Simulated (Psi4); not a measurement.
**HCN (hydrogen cyanide): a chain of runs**

Wanted: a geometry optimisation (BLYP/6-31G*), then the harmonic vibrations, then a single-point energy (CCSD(T)/def2-TZVP) of HCN (hydrogen cyanide). 

The calculation is run with Psi4 1.11.

**What was measured.**

NIST CCCBDB quotes, for the gas: dipole moment 2.98 D.

The results are compared with them further down.

**1. The molecule**

HCN: 3 atoms, total charge 0, spin state singlet. As SMILES, `C#N`. The coordinates come from a PBE0-D4/def2-TZVP relaxation. The run starts from this shape.

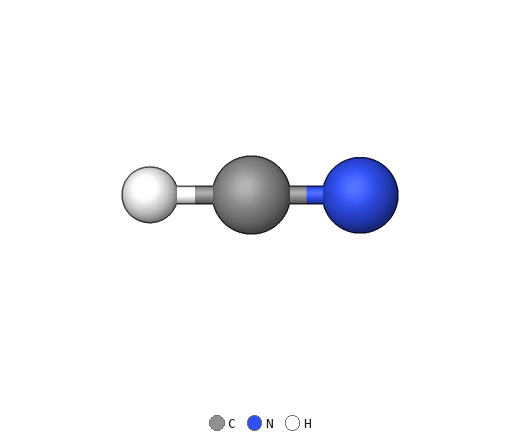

Viewed from a chosen angle; carbon grey, nitrogen blue, hydrogen white.

**2. A geometry optimisation at BLYP/6-31G(d) (density fitting, Cartesian functions) (run 1)**

The input, chn.py:

```python
import psi4

psi4.set_memory(1600000000)
psi4.set_num_threads(1)
psi4.core.set_output_file('psi4.out', False)

geom = psi4.geometry("""
0 1
C     -0.01058247    -0.04610932    -0.01058247
N      0.47621098     2.00499942     0.48225811
H     -0.46562852    -1.95889010    -0.47148667
units au
""")

options = {'geom_maxiter': 60}
psi4.set_options(options)

e_tot = psi4.optimize("blyp/6-31G*")
print(f'total energy {e_tot:.8f} hartree = {e_tot * 27.211386:.5f} eV')
print(geom.to_string(dtype='xyz', units='Angstrom'))
for k, v in sorted(psi4.core.scalar_variables().items()):
    print(f'{k:45s} {v:18.10f}')
```

Started as:

```bash
python chn.py
```

psi4.out:

```text
[...]
  Running in cs symmetry.
[...]
  Nuclear repulsion =   24.044168538358168
[...]
  Multiplicity = 1
[...]
  Nalpha       = 7
  Nbeta        = 7
[...]
    Number of basis functions: 32
[...]
   @DF-RKS iter   1:   -93.22128970965947   -2.62163e-01   2.36903e-02 DIIS/ADIIS
[...]
   @DF-RKS iter   6:   -93.39975063294946   -1.29035e-11   5.49096e-09 DIIS
[...]
    Orbital Energies [Eh]
    ---------------------
    Doubly Occupied:
       1Ap   -14.049538     2Ap    -9.982427     3Ap    -0.822026
       4Ap    -0.542875     5Ap    -0.318313     1App   -0.307586
       6Ap    -0.307586
[...]
  @DF-RKS Final Energy:   -93.39975063294946
   => Energetics <=
    Nuclear Repulsion Energy =             23.6087389094926579
    One-Electron Energy =                -172.3116206082410429
    Two-Electron Energy =                  67.8592821436164115
    DFT Exchange-Correlation Energy =     -12.5561510778174714
    Empirical Dispersion Energy =           0.0000000000000000
    VV10 Nonlocal Energy =                  0.0000000000000000
    Total Energy =                        -93.3997506329494627
[...]
  -Total Gradient:
     Atom            X                  Y                   Z
    ------   -----------------  -----------------  -----------------
       1       -0.000094119425     0.000228418767     0.000000000000
       2        0.000091821615    -0.000248192715     0.000000000000
       3        0.000002342848     0.000019679920     0.000000000000
[...]
    Final optimized geometry and variables:
    Molecular point group: cs
    Full point group: C1v
    Geometry (in Bohr), charge = 0, multiplicity = 1:
    C            0.341109900394    -1.013376135101     0.000000000000
    N           -0.363656023296     1.080217007160     0.000000000000
    H            0.991227018279    -2.942817429670     0.000000000000
[...]
```

Standard output:

```text
Some dependencies such as QCElemental have not yet finished migration to pydantic v2. If issues are encountered please downgrade pydantic or upgrade QCElemental as appropriate
Optimizer: Optimization complete!
total energy -93.39975063 hartree = -2541.53667 eV
3
0 1 CHN
C                     0.180507585623    -0.536255556532     0.000000000000
N                    -0.192438480051     0.571626222767     0.000000000000
H                     0.524534748674    -1.557271918944     0.000000000000

CURRENT ENERGY                                    -93.3997506329
CURRENT REFERENCE ENERGY                          -93.3997506329
DD SOLVATION ENERGY                                 0.0000000000
DFT FUNCTIONAL TOTAL ENERGY                       -93.3997506329
DFT TOTAL ENERGY                                  -93.3997506329
DFT VV10 ENERGY                                     0.0000000000
DFT XC ENERGY                                     -12.5561510778
GRID ELECTRONS ALPHA                                7.0000000855
GRID ELECTRONS BETA                                 7.0000000855
GRID ELECTRONS TOTAL                               14.0000001711
NUCLEAR REPULSION ENERGY                           23.6087389095
ONE-ELECTRON ENERGY                              -172.3116206082
OPTIMIZATION ITERATIONS                             3.0000000000
PCM POLARIZATION ENERGY                             0.0000000000
PE ENERGY                                           0.0000000000
SCF ITERATION ENERGY                              -93.3997506329
SCF ITERATIONS                                      6.0000000000
SCF TOTAL ENERGY                                  -93.3997506329
TWO-ELECTRON ENERGY                                67.8592821436
XC GRID RADIAL POINTS                              75.0000000000
XC GRID SPHERICAL POINTS                          302.0000000000
XC GRID TOTAL POINTS                            64425.0000000000
```

It took 5.7 s on 1 thread of Intel Xeon Platinum 8488C (Sapphire Rapids), shared host; peak memory 0.28 GiB.

Step by step:

```
step  energy from the first frame kept (eV)  largest force (eV/Å)
   0                                 0.0000                2.9294
   1                                -0.0347                0.1863
   2                                -0.0348                0.0136
```

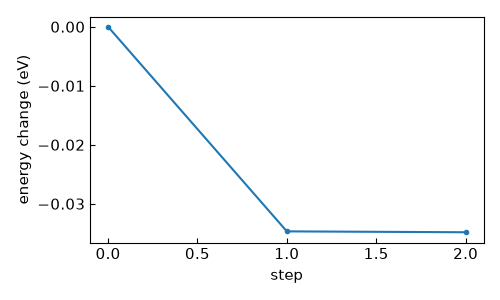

Energy along the run.

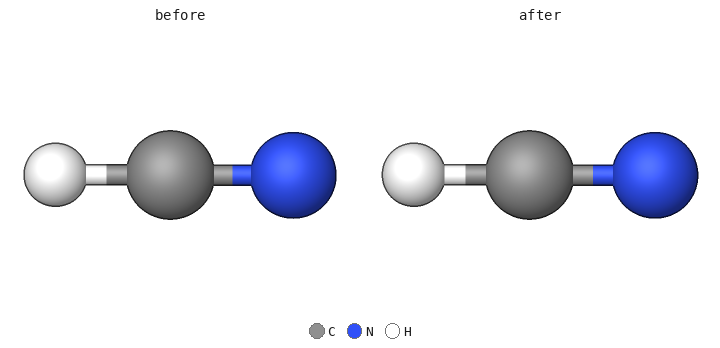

Before and after, at one scale.

After the run. Bond lengths: C1–N2 1.169 Å, C1–H3 1.077 Å. Angles: N2–C1–H3 180.0°.

**3. Vibrational wavenumbers at BLYP/6-31G(d) (density fitting, Cartesian functions) (run 2)**

The input, job.dat:

```
memory 1600 MB

molecule mol {
  0 1
  C      0.000000     0.000000    -0.030518
  N      0.000000     0.000000     1.138453
  H      0.000000     0.000000    -1.107935
  units angstrom
}

set basis 6-31G*
set t 298.15
set rotational_symmetry_number 1

energy_value = freq('blyp')
```

Started as:

```bash
psi4 job.dat job.out -n 1
```

job.out:

```text
[...]
  Running in c2v symmetry.
[...]
  Nuclear repulsion =   23.608724238410399
[...]
  Multiplicity = 1
[...]
  Nalpha       = 7
  Nbeta        = 7
[...]
    Number of basis functions: 32
[...]
   @DF-RKS iter   1:   -93.22954388106270   -2.99069e-01   2.93580e-02 DIIS/ADIIS
[...]
  Running in cs symmetry.
[...]
   @DF-RKS iter  10:   -93.39975048748730   -2.84217e-13   4.54536e-09 DIIS
[...]
  @DF-RKS Final Energy:   -93.39975048748730
   => Energetics <=
    Nuclear Repulsion Energy =             23.6087145631474939
    One-Electron Energy =                -172.3115738906441265
    Two-Electron Energy =                  67.8592580559009804
    DFT Exchange-Correlation Energy =     -12.5561492158916312
    Empirical Dispersion Energy =           0.0000000000000000
    VV10 Nonlocal Energy =                  0.0000000000000000
    Total Energy =                        -93.3997504874872959
[...]
  -Total Gradient:
     Atom            X                  Y                   Z
    ------   -----------------  -----------------  -----------------
       1        0.000000000000    -0.000126952891     0.000245770806
       2        0.000000000000     0.000060979702    -0.000262383472
       3        0.000000000000     0.000066071797     0.000016509486
[...]
  ==> Harmonic Vibrational Analysis <==
[...]
  Freq [cm^-1]                 727.1974            727.1974           2120.7414
[...]
  IR activ [km/mol]            34.4498             34.4498              0.4452
[...]
  Freq [cm^-1]                3387.3217
[...]
  IR activ [km/mol]            42.2503
[...]
  Total E_0, Enthalpy at 0 [K]                                                          -93.38388899 [Eh]
[...]
  Total H, Enthalpy at  298.15 [K]                                                      -93.38037961 [Eh]
[...]
```

Run time: 13 s. Hardware: 1 thread of Intel Xeon Platinum 8488C (Sapphire Rapids), shared host; peak memory 0.28 GiB.

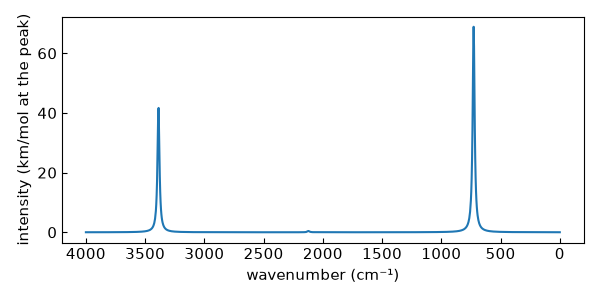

Harmonic infrared spectrum, unscaled, lines broadened by 10 cm⁻¹.

**4. The energy at CCSD(T)/def2-TZVP (run 3)**

The input, chn.xyz:

```xyz
3
CHN
C     -0.008342    -0.035504    -0.008396
N      0.254677     1.071919     0.257926
H     -0.250944    -1.056097    -0.254085
```

The input, chn.py:

```python
import psi4

psi4.set_memory('1600 MB')
psi4.set_num_threads(1)
psi4.core.set_output_file('chn.out', False)

with open('chn.xyz') as f:
    atoms = ''.join(f.readlines()[2:])
mol = psi4.geometry('0 1\n' + atoms + 'symmetry c1')

psi4.set_options({
    'basis': 'def2-TZVP',
    'scf_type': 'pk',
    'num_frozen_docc': 2,
})

result = psi4.energy('ccsd(t)')
print('E =', round(result, 9))
for k, v in sorted(psi4.core.scalar_variables().items()):
    print(f'{k:45s} {v:18.10f}')
```

Started as:

```bash
python chn.py
```

chn.out:

```text
[...]
  Running in c1 symmetry.
[...]
  Nuclear repulsion =   23.608729816057224
[...]
  Multiplicity = 1
[...]
  Nalpha       = 7
  Nbeta        = 7
[...]
    Number of basis functions: 68
[...]
   @RHF iter   1:   -92.85154559044386   -9.39029e-01   5.07799e-03 DIIS/ADIIS
[...]
   @RHF iter  10:   -92.90818082612955   -1.32161e-12   2.31592e-09 DIIS
[...]
    Orbital Energies [Eh]
    ---------------------
    Doubly Occupied:
       1A    -15.604500     2A    -11.297542     3A     -1.228757
       4A     -0.810599     5A     -0.582256     6A     -0.491819
       7A     -0.491819
[...]
  @RHF Final Energy:   -92.90818082612955
   => Energetics <=
    Nuclear Repulsion Energy =             23.6087298160572239
    One-Electron Energy =                -172.0192398697334113
    Two-Electron Energy =                  55.5023292275466176
    Total Energy =                        -92.9081808261295521
[...]
 Multipole Moments:
 ------------------------------------------------------------------------------------
     Multipole            Electronic (a.u.)      Nuclear  (a.u.)        Total (a.u.)
 ------------------------------------------------------------------------------------
 L = 1.  Multiply by 2.5417464519 to convert [e a0] to [Debye]
 Dipole X            :         -0.0762057            0.4921751            0.4159694
 Dipole Y            :          0.2260729           -1.4615955           -1.2355226
 Dipole Z            :          0.0000000           -0.0000000            0.0000000
 Magnitude           :                                                    1.3036666
[...]
      * MP2 total energy                      =  -93.253326328676735
[...]
      * CCSD total energy                     =  -93.257079537250021
[...]
      * CCSD(T) total energy                  =  -93.275219415289271
```

On the terminal:

```text
E = -93.275219415
(T) CORRECTION ENERGY                              -0.0181398780
CC D1 DIAGNOSTIC                                    0.0297830101
CC D2 DIAGNOSTIC                                    0.1811370345
CC NEW D1 DIAGNOSTIC                                0.0297830101
CC T1 DIAGNOSTIC                                    0.0148340539
CCSD CORRELATION ENERGY                            -0.3488987111
CCSD DOUBLES ENERGY                                -0.3488987111
CCSD ITERATIONS                                    13.0000000000
CCSD OPPOSITE-SPIN CORRELATION ENERGY              -0.2781703698
CCSD SAME-SPIN CORRELATION ENERGY                  -0.0707283414
CCSD SINGLES ENERGY                                 0.0000000000
CCSD TOTAL ENERGY                                 -93.2570795373
CCSD(T) CORRELATION ENERGY                         -0.3670385892
CCSD(T) TOTAL ENERGY                              -93.2752194153
CURRENT CORRELATION ENERGY                         -0.3670385892
CURRENT ENERGY                                    -93.2752194153
CURRENT REFERENCE ENERGY                          -92.9081808261
DD SOLVATION ENERGY                                 0.0000000000
HF KINETIC ENERGY                                  92.6089303190
HF POTENTIAL ENERGY                              -185.5171111451
HF TOTAL ENERGY                                   -92.9081808261
HF VIRIAL RATIO                                     2.0032313353
MP2 CORRELATION ENERGY                             -0.3451455025
MP2 DOUBLES ENERGY                                 -0.3451455025
MP2 OPPOSITE-SPIN CORRELATION ENERGY               -0.2598926190
MP2 SAME-SPIN CORRELATION ENERGY                   -0.0852528835
MP2 SINGLES ENERGY                                 -0.0000000000
MP2 TOTAL ENERGY                                  -93.2533263287
NUCLEAR REPULSION ENERGY                           23.6087298161
ONE-ELECTRON ENERGY                              -172.0192398697
PCM POLARIZATION ENERGY                             0.0000000000
PE ENERGY                                           0.0000000000
SCF ITERATION ENERGY                              -92.9081808261
SCF ITERATIONS                                     10.0000000000
SCF TOTAL ENERGY                                  -92.9081808261
TWO-ELECTRON ENERGY                                55.5023292275
```

Run time: 10 s. Hardware: 1 thread of Intel Xeon Platinum 8488C (Sapphire Rapids), shared host; peak memory 0.41 GiB.

**5. Results**

| quantity | value |
| --- | --- |
| run 1, BLYP/6-31G*: total energy at the end | -93.39975 Eh |
| run 1, BLYP/6-31G*: dipole moment | 2.80 D |
| run 1, BLYP/6-31G*: HOMO energy | -8.37 eV |
| run 1, BLYP/6-31G*: LUMO energy | -0.35 eV |
| run 1, BLYP/6-31G*: HOMO–LUMO gap | 8.02 eV |
| run 2, BLYP/6-31G*: lowest harmonic wavenumber | 727 cm⁻¹ |
| run 2, BLYP/6-31G*: highest harmonic wavenumber | 3387 cm⁻¹ |
| run 2, BLYP/6-31G*: zero-point energy | 41.6 kJ/mol |
| run 2, BLYP/6-31G*: ideal-gas entropy at 298.15 K (symmetry number 1 as used) | 48.2 cal/(mol K) |
| run 3, CCSD(T)/def2-TZVP: total energy | -93.27522 Eh |
| run 3, CCSD(T)/def2-TZVP: HOMO energy (Hartree–Fock orbitals) | -13.38 eV |
| run 3, CCSD(T)/def2-TZVP: LUMO energy (Hartree–Fock orbitals) | 3.98 eV |
| run 3, CCSD(T)/def2-TZVP: HOMO–LUMO gap (Hartree–Fock orbitals) | 17.37 eV |
| run 3, CCSD(T)/def2-TZVP: correlation energy (2 core orbitals frozen) | -367.0 mEh |
| run 3, CCSD(T)/def2-TZVP: (T) correction | -18.14 mEh |
| run 3, CCSD(T)/def2-TZVP: T1 diagnostic | 0.015 |

**Reading.** The optimisation (run 1, BLYP/6-31G*) took 3 steps and changed the energy by -0.035 eV. All 4 modes (run 2, BLYP/6-31G*) are real, so the shape is a minimum at this level. At BLYP/6-31G*: The measured dipole moment is 2.98 D (NIST CCCBDB); the computed value is 0.18 D (6 %) too low. The triples (run 3, CCSD(T)/def2-TZVP) make up 4.9 % of the correlation energy.
